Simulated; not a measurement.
# CH7GeNO: one molecule under many settings, part 2 of 2

Gaussian basis; the settings change from run to run.

## (8) RPBE/6-31G*

Set apart from the defaults: coordinates scaled by 1.05, D3(BJ) with three-body dispersion.

The input, in.yaml:

```yaml
crystal:
  periodic: [false, false, false]
  atoms:
    - {symbol: N, position_ang: [-0.613545, 1.847686, 0.077395]}
    - {symbol: C, position_ang: [-0.844366, 0.369013, -0.237261]}
    - {symbol: Ge, position_ang: [0.928103, -0.640551, -0.019019]}
    - {symbol: O, position_ang: [0.442306, -2.453319, 0.047012]}
    - {symbol: H, position_ang: [-1.479708, 2.425232, -0.136500]}
    - {symbol: H, position_ang: [-0.392660, 1.987644, 1.107350]}
    - {symbol: H, position_ang: [-1.156363, 0.262828, -1.336152]}
    - {symbol: H, position_ang: [-1.652454, -0.157670, 0.395860]}
    - {symbol: H, position_ang: [1.653982, -0.222584, 1.373375]}
    - {symbol: H, position_ang: [1.951682, -0.401717, -1.251472]}
    - {symbol: H, position_ang: [1.231690, -3.076413, 0.000831]}
basis:
  gaussian: {orbitals: "6-31G*"}
hamiltonian: {xc: {name: RPBE}, dispersion: d3bjatm}
output: {forces: true}
```

The run is started by

```bash
$ dft run in.yaml --threads 4 --pin off --events-out ev --progress --plain --max-ram 10444MiB
```

Standard output:

```text
Functional definition: RPBE
  name "RPBE"
  cite "Hammer, Hansen & Nørskov, Phys. Rev. B 59, 7413 (1999) doi:10.1103/PhysRevB.59.7413"
  cite "Perdew, Burke & Ernzerhof, Phys. Rev. Lett. 77, 3865 (1996) doi:10.1103/PhysRevLett.77.3865"
  parameter kappa = 0.804
  parameter beta = 0.06672455060314922
  exchange = rpbe_x(kappa = kappa, mu = beta*pi^2/3)
  correlation = pbe_c(beta = beta)
1161 factors; their error is unknown
mean field evaluation 1: about -61184.3203 eV, gradient 7.6e1 eV
mean field evaluation 2: about -61126.8863 eV, gradient 1.7e2 eV
mean field evaluation 4: about -61194.8724 eV, gradient 1.7e1 eV
mean field evaluation 8: about -61195.4471 eV, gradient 8.8e-2 eV
mean field evaluation 16: about -61195.3932 eV, gradient 1.6e-4 eV
mean field -61195.39315647 eV, -2248.8892187730 hartree, gradient 1.9e-5 eV, S^2 0.000000; 0 other end points of the search recorded, 0 dependent functions left out
the calculation of the forces begins
reference -61195.39319340 eV, -2248.8892201300 hartree; 30, 30 occupied and 64, 64 virtual orbitals, 1161 factors
Total energy: -61196.41979541 eV, -2248.9269470582 hartree
Atom 0 at    -0.613545     1.847686     0.077395 Å, force    -0.375178    -0.457133     0.323227 eV/Å
Atom 1 at    -0.844366     0.369013    -0.237261 Å, force    -0.438483     0.309136     0.072316 eV/Å
Atom 2 at     0.928103    -0.640551    -0.019019 Å, force    -0.182655    -0.231097     0.012576 eV/Å
Atom 3 at     0.442306    -2.453319     0.047012 Å, force     0.778074     0.089236    -0.067636 eV/Å
Atom 4 at    -1.479708     2.425232    -0.136500 Å, force     0.950126    -0.921219     0.369017 eV/Å
Atom 5 at    -0.392660     1.987644     1.107350 Å, force    -0.498929    -0.401989    -1.272942 eV/Å
Atom 6 at    -1.156363     0.262828    -1.336152 Å, force     0.419816     0.220635     1.243695 eV/Å
Atom 7 at    -1.652454    -0.157670     0.395860 Å, force     0.908496     0.511955    -0.639600 eV/Å
Atom 8 at     1.653982    -0.222584     1.373375 Å, force    -0.324012    -0.134508    -0.629815 eV/Å
Atom 9 at     1.951682    -0.401717    -1.251472 Å, force    -0.470822    -0.055631     0.550390 eV/Å
Atom 10 at     1.231690    -3.076413     0.000831 Å, force    -0.766432     1.070615     0.038772 eV/Å
Dipole moment:    -0.064220     0.120664     0.106536 e Å
```

Run time: 1.1 s. Hardware: 4 threads of Arm Neoverse V1, shared host.

Largest force 1.425 eV/Å, dipole 0.83 D.

## (9) PBE/def2-TZVP

The input, in.yaml:

```yaml
crystal:
  periodic: [false, false, false]
  atoms:
    - {symbol: N, position_ang: [-0.584328, 1.759701, 0.073709]}
    - {symbol: C, position_ang: [-0.804158, 0.351441, -0.225962]}
    - {symbol: Ge, position_ang: [0.883908, -0.610048, -0.018113]}
    - {symbol: O, position_ang: [0.421244, -2.336494, 0.044773]}
    - {symbol: H, position_ang: [-1.409246, 2.309745, -0.130000]}
    - {symbol: H, position_ang: [-0.373962, 1.892994, 1.054619]}
    - {symbol: H, position_ang: [-1.101298, 0.250312, -1.272525]}
    - {symbol: H, position_ang: [-1.573765, -0.150162, 0.377009]}
    - {symbol: H, position_ang: [1.575221, -0.211984, 1.307976]}
    - {symbol: H, position_ang: [1.858745, -0.382587, -1.191878]}
    - {symbol: H, position_ang: [1.173038, -2.929917, 0.000791]}
basis:
  gaussian: {orbitals: def2-TZVP}
hamiltonian: {xc: {name: PBE}}
output: {forces: true}
```

The command is unchanged.

Standard output:

```text
Functional definition: PBE
  name "PBE"
  cite "Perdew, Burke & Ernzerhof, Phys. Rev. Lett. 77, 3865 (1996) doi:10.1103/PhysRevLett.77.3865"
  parent pbe
  parameter kappa = 0.804
  parameter beta = 0.06672455060314922
  exchange = pbe_x(kappa = kappa, mu = beta*pi^2/3)
  correlation = pbe_c(beta = beta)
1152 factors; their error is unknown
mean field evaluation 1: about -61177.5799 eV, gradient 9.7e1 eV
mean field evaluation 2: about -61068.6911 eV, gradient 2.1e2 eV
mean field evaluation 4: about -61193.7881 eV, gradient 1.7e1 eV
mean field evaluation 8: about -61194.3991 eV, gradient 1.3e-1 eV
mean field evaluation 16: about -61194.3694 eV, gradient 6.4e-3 eV
mean field -61194.36937079 eV, -2248.8515953431 hartree, gradient 3.6e-5 eV, S^2 0.000000; 0 other end points of the search recorded, 0 dependent functions left out
the calculation of the forces begins
reference -61194.36941094 eV, -2248.8515968188 hartree; 30, 30 occupied and 153, 153 virtual orbitals, 1152 factors
Total energy: -61194.36941094 eV, -2248.8515968188 hartree
Atom 0 at    -0.584328     1.759701     0.073709 Å, force     0.292714     0.089997    -0.224453 eV/Å
Atom 1 at    -0.804158     0.351441    -0.225962 Å, force    -0.072179    -0.030629     0.008511 eV/Å
Atom 2 at     0.883908    -0.610048    -0.018113 Å, force     0.215235     0.266506    -0.021493 eV/Å
Atom 3 at     0.421244    -2.336494     0.044773 Å, force    -0.632662    -0.210697     0.051460 eV/Å
Atom 4 at    -1.409246     2.309745    -0.130000 Å, force    -0.314022     0.225758    -0.082071 eV/Å
Atom 5 at    -0.373962     1.892994     1.054619 Å, force     0.080308     0.059449     0.375230 eV/Å
Atom 6 at    -1.101298     0.250312    -1.272525 Å, force    -0.065330    -0.029146    -0.234504 eV/Å
Atom 7 at    -1.573765    -0.150162     0.377009 Å, force    -0.182405    -0.155899     0.134115 eV/Å
Atom 8 at     1.575221    -0.211984     1.307976 Å, force     0.089516     0.067874     0.169793 eV/Å
Atom 9 at     1.858745    -0.382587    -1.191878 Å, force     0.130285     0.045875    -0.148941 eV/Å
Atom 10 at     1.173038    -2.929917     0.000791 Å, force     0.458540    -0.329089    -0.027647 eV/Å
Dipole moment:    -0.057523     0.103847     0.094635 e Å
```

Run time: 2 s. Hardware: 4 threads of Arm Neoverse V1, shared host.

Largest force 0.669 eV/Å, dipole 0.73 D.

## (10) PBEsol/cc-pVTZ

Options: atoms shaken by 0.15 Å, D3(BJ) dispersion, high accuracy.

The input, in.yaml:

```yaml
crystal:
  periodic: [false, false, false]
  atoms:
    - {symbol: N, position_ang: [-0.537777, 1.810746, -0.108628]}
    - {symbol: C, position_ang: [-0.591936, 0.151481, -0.302623]}
    - {symbol: Ge, position_ang: [0.609478, -0.624115, 0.085362]}
    - {symbol: O, position_ang: [0.331790, -2.755184, -0.011810]}
    - {symbol: H, position_ang: [-1.580600, 2.360650, -0.118976]}
    - {symbol: H, position_ang: [-0.223925, 1.966562, 1.248535]}
    - {symbol: H, position_ang: [-1.110136, 0.345079, -1.075265]}
    - {symbol: H, position_ang: [-1.930142, -0.223521, 0.402358]}
    - {symbol: H, position_ang: [1.616703, -0.446632, 1.556139]}
    - {symbol: H, position_ang: [2.095248, -0.408806, -1.006126]}
    - {symbol: H, position_ang: [1.095739, -2.892183, -0.088108]}
basis:
  gaussian: {orbitals: cc-pVTZ}
hamiltonian: {xc: {name: PBEsol}, dispersion: d3bj}
accuracy: high
output: {forces: true}
```

Launched as before.

Standard output:

```text
Functional definition: PBEsol
  name "PBEsol"
  cite "Perdew et al., Phys. Rev. Lett. 100, 136406 (2008) doi:10.1103/PhysRevLett.100.136406"
  cite "Perdew, Burke & Ernzerhof, Phys. Rev. Lett. 77, 3865 (1996) doi:10.1103/PhysRevLett.77.3865"
  parent pbesol
  exchange = pbesol_x
  correlation = pbesol_c
4111 factors; integrals over basis functions are off by at most 2.0e-8 eV
mean field evaluation 1: about -61105.2442 eV, gradient 1.0e2 eV
mean field evaluation 2: about -60944.8853 eV, gradient 2.2e2 eV
mean field evaluation 4: about -61123.5693 eV, gradient 2.8e1 eV
mean field evaluation 8: about -61125.4285 eV, gradient 9.1e-1 eV
mean field evaluation 16: about -61125.4206 eV, gradient 1.6e-3 eV
mean field -61125.42062220 eV, -2246.3177755675 hartree, gradient 3.8e-8 eV, S^2 0.000000; 0 other end points of the search recorded, 0 dependent functions left out
the calculation of the forces begins
reference -61125.42062659 eV, -2246.3177757290 hartree; 30, 30 occupied and 201, 201 virtual orbitals, 4111 factors
Total energy: -61125.51349398 eV, -2246.3211885425 hartree
Atom 0 at    -0.537777     1.810746    -0.108628 Å, force    -0.169693     0.684715     5.000727 eV/Å
Atom 1 at    -0.591936     0.151481    -0.302623 Å, force   -19.330747    13.249598     2.288679 eV/Å
Atom 2 at     0.609478    -0.624115     0.085362 Å, force    21.056707   -14.144323     5.628828 eV/Å
Atom 3 at     0.331790    -2.755184    -0.011810 Å, force   -18.586813     7.130013     2.027853 eV/Å
Atom 4 at    -1.580600     2.360650    -0.118976 Å, force     2.827362    -2.491795     0.151940 eV/Å
Atom 5 at    -0.223925     1.966562     1.248535 Å, force    -1.161611    -0.425944    -4.665078 eV/Å
Atom 6 at    -1.110136     0.345079    -1.075265 Å, force    -3.221971    -0.145237    -6.794646 eV/Å
Atom 7 at    -1.930142    -0.223521     0.402358 Å, force     3.423618     0.337551    -1.250378 eV/Å
Atom 8 at     1.616703    -0.446632     1.556139 Å, force    -1.786526    -0.041600    -1.571770 eV/Å
Atom 9 at     2.095248    -0.408806    -1.006126 Å, force    -1.997409    -0.298051     1.116406 eV/Å
Atom 10 at     1.095739    -2.892183    -0.088108 Å, force    18.947083    -3.854925    -1.932561 eV/Å
Dipole moment:    -0.381081     0.641897     0.131473 e Å
```

Wall time 17 s (4 threads of Arm Neoverse V1, shared host); peak memory 1.3 GiB.

Largest force 25.983 eV/Å, dipole 3.64 D.

## (11) All runs side by side

```
            level  charge  multiplicity              geometry  functions  energy (eV)   time
      PBE/pcseg-2       1             2               relaxed        231   -61187.064   35 s
  BLYP/def2-mTZVP      -1             2                scaled        119   -61205.228  4.8 s
 B3LYP5/def2-SVPD       0             3               relaxed        157   -61185.896   11 s
 wB97/def2-mTZVPP       0             1  shaken, point charge        138   -61209.387  1.5 s
r2SCAN/def2-TZVPP       0             1                shaken        239   -61203.628   11 s
      BHLYP/6-31G       0             1               relaxed         70   -61191.994  1.1 s
      RPBE/6-31G*       0             1                scaled         94   -61196.420  1.1 s
    PBE/def2-TZVP       0             1               relaxed        183   -61194.369    2 s
   PBEsol/cc-pVTZ       0             1                shaken        231   -61125.513   17 s
```

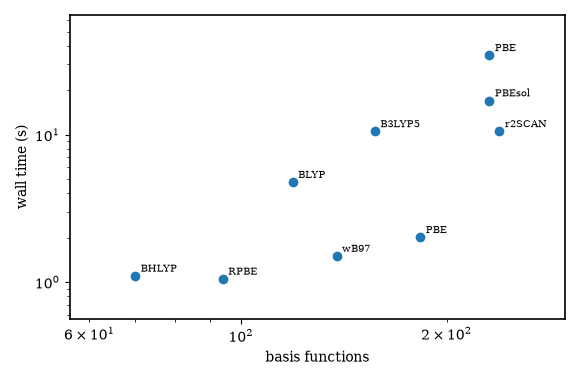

Wall time against the number of basis functions (shared host).

## (12) Outcome

What follows sums up all 2 parts.

| quantity | value |
| --- | --- |
| runs | 9 |
| quickest | RPBE/6-31G*, 1.1 s |
| slowest | PBE/pcseg-2, 35 s |
| spread of total energies, same state and geometry | 2.4 eV |

What this shows: PBE/pcseg-2 took 33 times as long as RPBE/6-31G*. The jobs differ in tasks and options as well as level. The totals spread over 2 eV; they can't be compared across methods or bases. At the PBE0-D4/def2-TZVP geometry and in the same state, the sound runs without point charges leave forces up to 0.67 eV/Å (PBE/def2-TZVP), against 26.0 eV/Å where the atoms were moved.
